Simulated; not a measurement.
# TaN: a line through an energy map, part 2 of 2

How does the energy of TaN (P-6m2, No. 187; 2 atoms in the cell) vary with lattice constant c, at lattice constant a (and b) = 2.906 Å?

DFT PBE, scalar-relativistic, plane waves, PAW. Earlier steps stand in the parts before.

## 6. The run at (2.906 Å, 2.898 Å)

File input.yaml:

```yaml
crystal:
  lattice:
    - [2.906, 0.0, 0.0]
    - [-1.453, 2.5166698234, 0.0]
    - [0.0, 0.0, 2.8977748891]
  atoms:
    - { symbol: Ta, position: [0.3333333333, 0.6666666667, 0.5] }
    - { symbol: "N", position: [0.0, 0.0, 0.0] }
basis:
  ecutwfc: 520.0
kpoints:
  mp_grid: { grid: [18, 18, 16] }
hamiltonian:
  xc: pbe
scf:
  occupations: { method: gaussian, width: 0.15 }
output:
  forces: true
  stress: true
  eigenvalues: true
```

Run with:

```sh
dft run input.yaml --threads 1 --pin off --max-ram 2048MiB --backend cpu --events-out ev --progress --plain --runs-dir out
```

What it wrote:

```text
Warning: RAYON_NUM_THREADS=1 ignored (pool sized by the plan → 1); use --threads N
Engine: dft, aarch64-unknown-linux-gnu
Pseudopotentials: kind: paw
Pseudopotential: Ta, paw, valence charge 13, recommended cutoff 420 eV (normal), Ta.paw
Pseudopotential: N, paw, valence charge 5, recommended cutoff 420 eV (normal), N.paw
Functional definition: PBE
  parameter kappa = 0.804
  parameter beta = 0.06672455060314922
  exchange = pbe_x(kappa = kappa, mu = beta*pi^2/3)
  correlation = pbe_c(beta = beta)
Crystal: 2 atoms, lattice volume = 21.193 Å³
Basis set: ecut = 520 eV, 587 PW (Γ), exchange–correlation on 48×48×48 points (8 copies of the dense FFT grid, shifted against one another)
Bands: 13, of which v1, the nominal top of the filled ones, is band 9 counted from 1 (8 counted from 0)
Symmetry: 12 space group operations
Space group: P-6m2 (ITA 187), of the structure as read, at distance tolerance 2.8e-5 Å
k-points: 333 of 5184 (time reversal used)
Non-local potential: Ta, projectors of the file, l = 0: 3, l = 1: 2, l = 2: 2, l = 3: 1
Non-local potential: N, projectors of the file, l = 0: 2, l = 1: 2, l = 2: 1
PAW form: soft (Blöchl's): semilocal exchange-correlation on the pseudo side does not see the compensation charge
PAW one-centre angular grid: Ta, 590 points (default); XC on 64 Gauss nodes
PAW one-centre angular grid: N, 110 points (default); XC on 64 Gauss nodes
Initial density: superposition of atomic densities (neutral atoms: chi_scale 0, normalization atom), corrected by the library's trained network
Initial wavefunctions: pseudopotential atomic-orbital guess
Functional: x = pbe(κ = 0.804, μ = 0.2195149727645171), c = pbe(β = 0.06672455060314922)
SCF iter   1: F=—  HF=-10318.506092 eV  |F-HF|=—  |Δ(HF+E_count)|=         —  Δρ=8.32e-3  dr2=6.51e-3  ethr=1.77e-3  ⟨swp⟩=5.4  Hψ=21488  notcnv=0
preconditioner: auto → none  [metal: Δε(μ)=0.075 eV  Ē_g=11.174 eV  σ=0.150 eV  W_gap=0.28  n_scr=8 (ndim 8)  ℏωp=25.5 eV  f_vac=0.000  D(μ)=0.05/eV (n_scr^D=0)  sad-step TF]
SCF iter   2: F=—  HF=-10318.507812 eV  |F-HF|=—  |Δ(HF+E_count)|=   1.72e-3  Δρ=5.13e-3  dr2=3.18e-3  ethr=3.61e-5  ⟨swp⟩=2.0  Hψ=8015  notcnv=0
SCF iter   3: F=—  HF=-10318.508077 eV  |F-HF|=—  |Δ(HF+E_count)|=   2.65e-4  Δρ=8.45e-4  dr2=5.58e-5  ethr=1.77e-5  ⟨swp⟩=2.4  Hψ=6605  notcnv=0
SCF iter   4: F=—  HF=-10318.508058 eV  |F-HF|=—  |Δ(HF+E_count)|=   1.85e-5  Δρ=1.35e-4  dr2=1.93e-6  ethr=3.10e-7  ⟨swp⟩=2.0  Hψ=7165  notcnv=0
iter 5 did not close the SCF: its close was put off for the readings that it lacked (scf_convergence_deferred on its scf_iter line)
SCF iter   5: F=-10318.508058 eV  HF=-10318.508058 eV  |F-HF|=4.91e-8  |Δ(HF+E_count)|=   1.77e-7  Δρ=2.08e-5  dr2=8.55e-8  ethr=1.07e-8  ⟨swp⟩=2.3  Hψ=6136  notcnv=0
SCF iter   6: F=-10318.508058 eV  HF=-10318.508058 eV  |F-HF|=1.15e-9  |Δ(HF+E_count)|=   3.33e-9  Δρ=5.33e-6  dr2=2.90e-9  ethr=4.75e-10  ⟨swp⟩=3.0  Hψ=15890  notcnv=0
SCF 1 converged in 6 iterations: F = -10318.508058 eV  dr2 = 2.90e-9
SCF converged after 6 iterations
Free energy (F): -10318.508058 eV
Harris-Foulkes:  -10318.508058 eV  (|F-HF|=1.15e-9)
Internal energy: -10318.507459 eV  (E = F + TS)
E sigma→0 (E₀):  -10318.507758 eV
Entropy (-TS):   -0.000599 eV (-0.300 meV/atom)
Fermi energy:    20.591643 eV
--- Per-component energies (eV) ---
  E_band       = -45.531359
  E_kinetic    = 500.931865
  E_local      = -590.488658  (includes V_loc(G=0)·N_el)
  E_nonlocal   = 60.130605
  E_hartree    = 199.982066
  E_xc         = -280.464640
  E_vxc        = -283.055106  (∫ρ·V_xc dr)
  E_paw        = -8524.508544  (= ΣΔE_a)
  E_vpaw       = -133.013100  (= ΣTr[D̂ρ^β])
  E_aug_tail   = 0.000063  (compensation charges beyond the density's cutoff)
  E_ewald      = -1684.090215
  E_smearing   = -0.000599  (= −TS)
  E_closure    = 0.000000  (closes the sum)
  Σ components = -10318.508058   (vs F -10318.508058, Δ=0.00e0)
--- Forces (eV/Å), atoms counted from 1 ---
  atom   1  Ta     0.00000000    -0.00000000     0.00000000
  atom   2  N      0.00000000    -0.00000000     0.00000000
  max |Σ_I F_I| component: 4.81e-16 eV/Å
--- Stress (GPa, compression-positive) ---
       13.448915       0.000000       0.000000
        0.000000      13.448915       0.000000
        0.000000       0.000000       4.686210
  P = ⅓ Tr σ = 10.5280 GPa (105.280 kbar)
--- Band table (eV; the first three rows and the last of 333) ---
  k-point 0: bands = ["-47.7906", "-14.1714", "-13.8400", "-13.8400", "2.7498", "16.1018", "16.1018", "16.2913", "17.5635", "23.0799", "24.1776", "24.1776", "24.7008"]
  k-point 1: bands = ["-47.7888", "-14.2087", "-13.8371", "-13.8371", "2.8319", "15.9513", "16.1340", "16.1340", "17.8537", "23.2204", "23.6137", "23.6137", "25.1262"]
  k-point 2: bands = ["-47.7836", "-14.3135", "-13.8289", "-13.8289", "3.0695", "15.2395", "16.2266", "16.2266", "18.4596", "22.8276", "22.8276", "23.6043", "25.4930"]
  k-point 332: bands = ["-47.6460", "-14.7489", "-14.5355", "-14.4611", "4.8092", "12.3051", "14.0414", "16.6770", "20.2120", "25.2884", "25.7756", "27.4004", "28.2902"]
```

It took 9.7 s on 1 thread of Arm Neoverse V1, shared host; peak memory 0.42 GiB.

On the map this point reads 13 meV/atom.

## 7. Point (2.906 Å, 3.014 Å)

input.yaml: that of step 6 with these lines changed.

```diff
@@ -4,3 +4,3 @@
     - [-1.453, 2.5166698234, 0.0]
-    - [0.0, 0.0, 2.8977748891]
+    - [0.0, 0.0, 3.0137]
   atoms:
@@ -20 +20,5 @@
   eigenvalues: true
+  write_density: true
+  write_potential: true
+  elf: true
+  volumetric_format: npy
```

Run with:

```sh
dft run input.yaml --threads 1 --pin off --max-ram 2048MiB --backend cpu --events-out ev --progress --plain --runs-dir out
```

What it wrote:

```text
Warning: RAYON_NUM_THREADS=1 ignored (pool sized by the plan → 1); use --threads N
[... 9 set-up lines as earlier in the session ...]
Crystal: 2 atoms, lattice volume = 22.041 Å³
Basis set: ecut = 520 eV, 623 PW (Γ), exchange–correlation on 48×48×48 points (8 copies of the dense FFT grid, shifted against one another)
Bands: 13, of which v1, the nominal top of the filled ones, is band 9 counted from 1 (8 counted from 0)
[... 2 set-up lines as earlier in the session ...]
k-points: 333 of 5184 (time reversal used)
[... 8 set-up lines as earlier in the session ...]
SCF iter   1: F=—  HF=-10318.446735 eV  |F-HF|=—  |Δ(HF+E_count)|=         —  Δρ=7.74e-3  dr2=4.79e-3  ethr=1.77e-3  ⟨swp⟩=5.3  Hψ=21438  notcnv=0
preconditioner: auto → none  [metal: Δε(μ)=0.060 eV  Ē_g=10.728 eV  σ=0.150 eV  W_gap=0.22  n_scr=8 (ndim 8)  ℏωp=25.0 eV  f_vac=0.000  D(μ)=0.06/eV (n_scr^D=0)  sad-step TF]
SCF iter   2: F=—  HF=-10318.448354 eV  |F-HF|=—  |Δ(HF+E_count)|=   1.62e-3  Δρ=4.64e-3  dr2=2.08e-3  ethr=2.66e-5  ⟨swp⟩=1.9  Hψ=8023  notcnv=0
SCF iter   3: F=—  HF=-10318.448891 eV  |F-HF|=—  |Δ(HF+E_count)|=   5.37e-4  Δρ=5.87e-4  dr2=3.14e-5  ethr=1.15e-5  ⟨swp⟩=2.3  Hψ=6658  notcnv=0
SCF iter   4: F=—  HF=-10318.448883 eV  |F-HF|=—  |Δ(HF+E_count)|=   7.99e-6  Δρ=1.21e-4  dr2=9.50e-7  ethr=1.74e-7  ⟨swp⟩=2.0  Hψ=7280  notcnv=0
iter 5 did not close the SCF: its close was put off for the readings that it lacked (scf_convergence_deferred on its scf_iter line)
SCF iter   5: F=-10318.448883 eV  HF=-10318.448883 eV  |F-HF|=1.06e-8  |Δ(HF+E_count)|=   2.47e-7  Δρ=1.63e-5  dr2=3.98e-8  ethr=5.28e-9  ⟨swp⟩=2.6  Hψ=6496  notcnv=0
SCF iter   6: F=-10318.448883 eV  HF=-10318.448883 eV  |F-HF|=5.71e-10  |Δ(HF+E_count)|=   8.01e-9  Δρ=4.01e-6  dr2=1.75e-9  ethr=2.21e-10  ⟨swp⟩=6.4  Hψ=24426  notcnv=0
SCF 1 converged in 6 iterations: F = -10318.448883 eV  dr2 = 1.75e-9
SCF converged after 6 iterations
Free energy (F): -10318.448883 eV
Harris-Foulkes:  -10318.448883 eV  (|F-HF|=5.71e-10)
Internal energy: -10318.448242 eV  (E = F + TS)
E sigma→0 (E₀):  -10318.448563 eV
Entropy (-TS):   -0.000641 eV (-0.321 meV/atom)
Fermi energy:    19.687276 eV
--- Per-component energies (eV) ---
  E_band       = -60.350295
  E_kinetic    = 497.532674
  E_local      = -613.903931  (includes V_loc(G=0)·N_el)
  E_nonlocal   = 59.564301
  E_hartree    = 205.293192
  E_xc         = -279.510448
  E_vxc        = -281.787623  (∫ρ·V_xc dr)
  E_paw        = -8523.961489  (= ΣΔE_a)
  E_vpaw       = -132.341282  (= ΣTr[D̂ρ^β])
  E_aug_tail   = 0.000059  (compensation charges beyond the density's cutoff)
  E_ewald      = -1663.462599
  E_smearing   = -0.000641  (= −TS)
  E_closure    = 0.000000  (closes the sum)
  Σ components = -10318.448883   (vs F -10318.448883, Δ=0.00e0)
--- Forces (eV/Å), atoms counted from 1 ---
  atom   1  Ta    -0.00000000     0.00000000     0.00000000
  atom   2  N      0.00000000     0.00000000     0.00000000
  max |Σ_I F_I| component: 2.22e-16 eV/Å
--- Stress (GPa, compression-positive) ---
        7.395570       0.000000       0.000000
       -0.000000       7.395570       0.000000
        0.000000       0.000000     -25.828076
  P = ⅓ Tr σ = -3.6790 GPa (-36.790 kbar)
--- Band table (eV; the first three rows and the last of 333) ---
  k-point 0: bands = ["-48.8152", "-15.2619", "-14.8282", "-14.8282", "2.2189", "15.4205", "15.7034", "15.7034", "16.5229", "22.2485", "22.8988", "22.8988", "23.5436"]
  k-point 1: bands = ["-48.8141", "-15.2878", "-14.8263", "-14.8263", "2.2905", "15.0328", "15.7327", "15.7327", "16.8599", "22.3834", "22.4628", "22.4628", "23.8668"]
  k-point 2: bands = ["-48.8109", "-15.3607", "-14.8210", "-14.8210", "2.4986", "14.2976", "15.8172", "15.8172", "17.4764", "21.7900", "21.7900", "22.7569", "24.2010"]
  k-point 332: bands = ["-48.6911", "-15.6032", "-15.5320", "-15.4712", "4.2648", "11.8959", "13.4308", "15.8023", "19.1868", "24.1372", "24.5265", "25.9161", "26.8699"]
```

Run time: 14 s. Hardware: 1 thread of Arm Neoverse V1, shared host; peak memory 0.41 GiB.

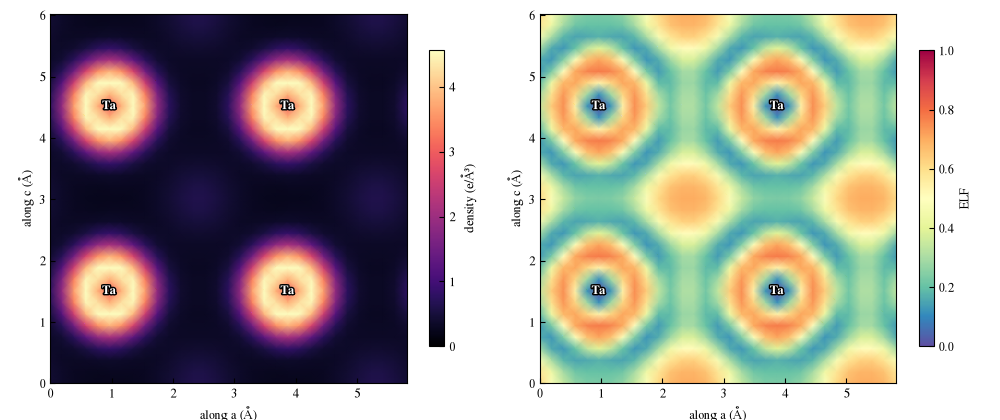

Density (left) and ELF (right) in a lattice plane of the grid's cell (edges 2.91 and 3.01 Å, at 0.667 of the third edge), which holds Ta. Only atoms in the plane are labelled. Both are smooth fields of the valence electrons: close to the nuclei they are not physical.

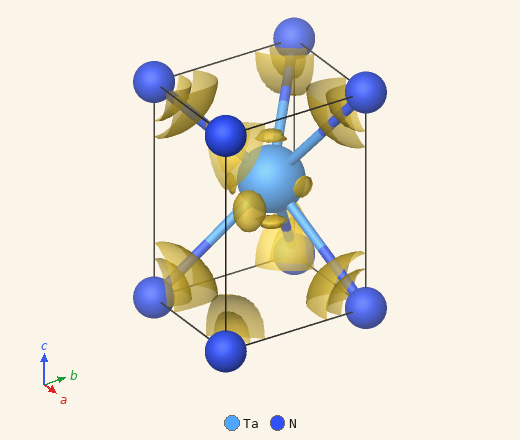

Surface of ELF = 0.76, drawn in one cell.

Outside the cores ELF peaks at 0.84 in the shell around N, 0.7 Å from N; 0.82 between the atoms, 1.7 Å from Ta.

On the map this point reads 43 meV/atom.

## 8. The run at (2.906 Å, 3.130 Å)

input.yaml: that of step 7 with these lines changed.

```diff
@@ -4,3 +4,3 @@
     - [-1.453, 2.5166698234, 0.0]
-    - [0.0, 0.0, 3.0137]
+    - [0.0, 0.0, 3.1296]
   atoms:
@@ -20,5 +20 @@
   eigenvalues: true
-  write_density: true
-  write_potential: true
-  elf: true
-  volumetric_format: npy
```

Run with:

```sh
dft run input.yaml --threads 1 --pin off --max-ram 2048MiB --backend cpu --events-out ev --progress --plain --runs-dir out
```

What it wrote:

```text
Warning: RAYON_NUM_THREADS=1 ignored (pool sized by the plan → 1); use --threads N
[... 9 set-up lines as earlier in the session ...]
Crystal: 2 atoms, lattice volume = 22.888 Å³
Basis set: ecut = 520 eV, 635 PW (Γ), exchange–correlation on 48×48×48 points (8 copies of the dense FFT grid, shifted against one another)
Bands: 13, of which v1, the nominal top of the filled ones, is band 9 counted from 1 (8 counted from 0)
[... 2 set-up lines as earlier in the session ...]
k-points: 333 of 5184 (time reversal used)
[... 8 set-up lines as earlier in the session ...]
SCF iter   1: F=—  HF=-10318.244413 eV  |F-HF|=—  |Δ(HF+E_count)|=         —  Δρ=7.08e-3  dr2=4.40e-3  ethr=1.77e-3  ⟨swp⟩=5.4  Hψ=21489  notcnv=0
preconditioner: auto → none  [metal: Δε(μ)=0.040 eV  Ē_g=10.284 eV  σ=0.150 eV  W_gap=0.15  n_scr=8 (ndim 8)  ℏωp=24.5 eV  f_vac=0.000  D(μ)=0.06/eV (n_scr^D=0)  sad-step TF]
SCF iter   2: F=—  HF=-10318.245695 eV  |F-HF|=—  |Δ(HF+E_count)|=   1.28e-3  Δρ=4.24e-3  dr2=1.84e-3  ethr=2.44e-5  ⟨swp⟩=1.8  Hψ=8001  notcnv=0
SCF iter   3: F=—  HF=-10318.246211 eV  |F-HF|=—  |Δ(HF+E_count)|=   5.15e-4  Δρ=5.32e-4  dr2=3.40e-5  ethr=1.02e-5  ⟨swp⟩=2.6  Hψ=6479  notcnv=0
SCF iter   4: F=—  HF=-10318.246213 eV  |F-HF|=—  |Δ(HF+E_count)|=   2.78e-6  Δρ=1.31e-4  dr2=9.08e-7  ethr=1.89e-7  ⟨swp⟩=2.0  Hψ=7094  notcnv=0
iter 5 did not close the SCF: its close was put off for the readings that it lacked (scf_convergence_deferred on its scf_iter line)
SCF iter   5: F=-10318.246214 eV  HF=-10318.246214 eV  |F-HF|=4.29e-9  |Δ(HF+E_count)|=   5.96e-7  Δρ=1.75e-5  dr2=3.60e-8  ethr=5.04e-9  ⟨swp⟩=2.4  Hψ=7153  notcnv=0
SCF iter   6: F=-10318.246214 eV  HF=-10318.246214 eV  |F-HF|=5.73e-10  |Δ(HF+E_count)|=   5.82e-9  Δρ=3.52e-6  dr2=1.67e-9  ethr=2.00e-10  ⟨swp⟩=2.1  Hψ=15585  notcnv=0
SCF 1 converged in 6 iterations: F = -10318.246214 eV  dr2 = 1.67e-9
SCF converged after 6 iterations
Free energy (F): -10318.246214 eV
Harris-Foulkes:  -10318.246214 eV  (|F-HF|=5.73e-10)
Internal energy: -10318.245572 eV  (E = F + TS)
E sigma→0 (E₀):  -10318.245893 eV
Entropy (-TS):   -0.000642 eV (-0.321 meV/atom)
Fermi energy:    18.820450 eV
--- Per-component energies (eV) ---
  E_band       = -74.203112
  E_kinetic    = 494.515407
  E_local      = -637.357994  (includes V_loc(G=0)·N_el)
  E_nonlocal   = 59.143323
  E_hartree    = 210.929325
  E_xc         = -278.627597
  E_vxc        = -280.612515  (∫ρ·V_xc dr)
  E_paw        = -8523.485086  (= ΣΔE_a)
  E_vpaw       = -131.749428  (= ΣTr[D̂ρ^β])
  E_aug_tail   = 0.000072  (compensation charges beyond the density's cutoff)
  E_ewald      = -1643.363022
  E_smearing   = -0.000642  (= −TS)
  E_closure    = -0.000000  (closes the sum)
  Σ components = -10318.246214   (vs F -10318.246214, Δ=0.00e0)
--- Forces (eV/Å), atoms counted from 1 ---
  atom   1  Ta     0.00000000    -0.00000000     0.00000000
  atom   2  N      0.00000000    -0.00000000     0.00000000
  max |Σ_I F_I| component: 2.96e-16 eV/Å
--- Stress (GPa, compression-positive) ---
        3.177850      -0.000000      -0.000000
       -0.000000       3.177850      -0.000000
       -0.000000      -0.000000     -49.855962
  P = ⅓ Tr σ = -14.5001 GPa (-145.001 kbar)
--- Band table (eV; the first three rows and the last of 333) ---
  k-point 0: bands = ["-49.7867", "-16.2684", "-15.7699", "-15.7699", "1.7420", "14.5329", "15.3274", "15.3274", "15.5802", "21.4803", "21.7178", "21.7178", "22.4943"]
  k-point 1: bands = ["-49.7861", "-16.2863", "-15.7687", "-15.7687", "1.8048", "14.1337", "15.3544", "15.3544", "15.9292", "21.3838", "21.3838", "21.6087", "22.7361"]
  k-point 2: bands = ["-49.7842", "-16.3370", "-15.7653", "-15.7653", "1.9873", "13.4060", "15.4329", "15.4329", "16.5319", "20.8102", "20.8102", "21.9686", "23.0343"]
  k-point 332: bands = ["-49.6754", "-16.4752", "-16.4467", "-16.4257", "3.7790", "11.5252", "12.8671", "15.0291", "18.2215", "22.9651", "23.2798", "24.5000", "25.4714"]
```

It took 10 s on 1 thread of Arm Neoverse V1, shared host; peak memory 0.43 GiB.

That is 144 meV/atom from the zero.

## 9. The line in numbers

What follows sums up all 2 parts.

```
lattice constant c (Å)  step  energy (meV/atom)  slope (meV/atom per Å)  pressure (GPa)
                 2.666     3                254                   −2131              53
                 2.782     5                 75                    −995              29
                 2.898     6                 13                    −107              11
                 3.014     7                 43                     589              −4
                 3.130     8                144                    1138             −14
```

Energies count from the relaxed crystal. Slopes come from the forces (and the stress, where the cell changes), not from differences of energies.

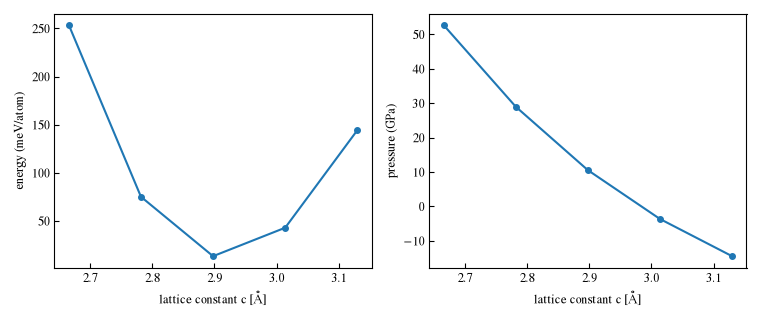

Energy and pressure along the line.

```csv
run,outcome
"step 4, run with dispersion d3bj, mixing.algorithm broyden, mixing.beta 0.05, mixing.ndim 16 (against step 3)",-516.1 meV/atom; the pressure goes from 52.7 to 43.9 GPa
```

What this shows: Along the line the energy is lowest at 2.898 Å, 13 meV/atom from the zero. A fit to energies and slopes at the lowest point and its two neighbours puts the minimum at 2.9140 Å, with a curvature of about 6500 meV/atom per Å². The well is lopsided: two grid steps out, the energy rises by 240 meV/atom towards smaller values and 131 meV/atom towards larger ones. The highest point computed, at 2.666 Å, lies 240 meV/atom above the lowest. This is one cut through a surface in two coordinates; the map's lowest point lies off it. Spin-orbit coupling is left out for Ta.
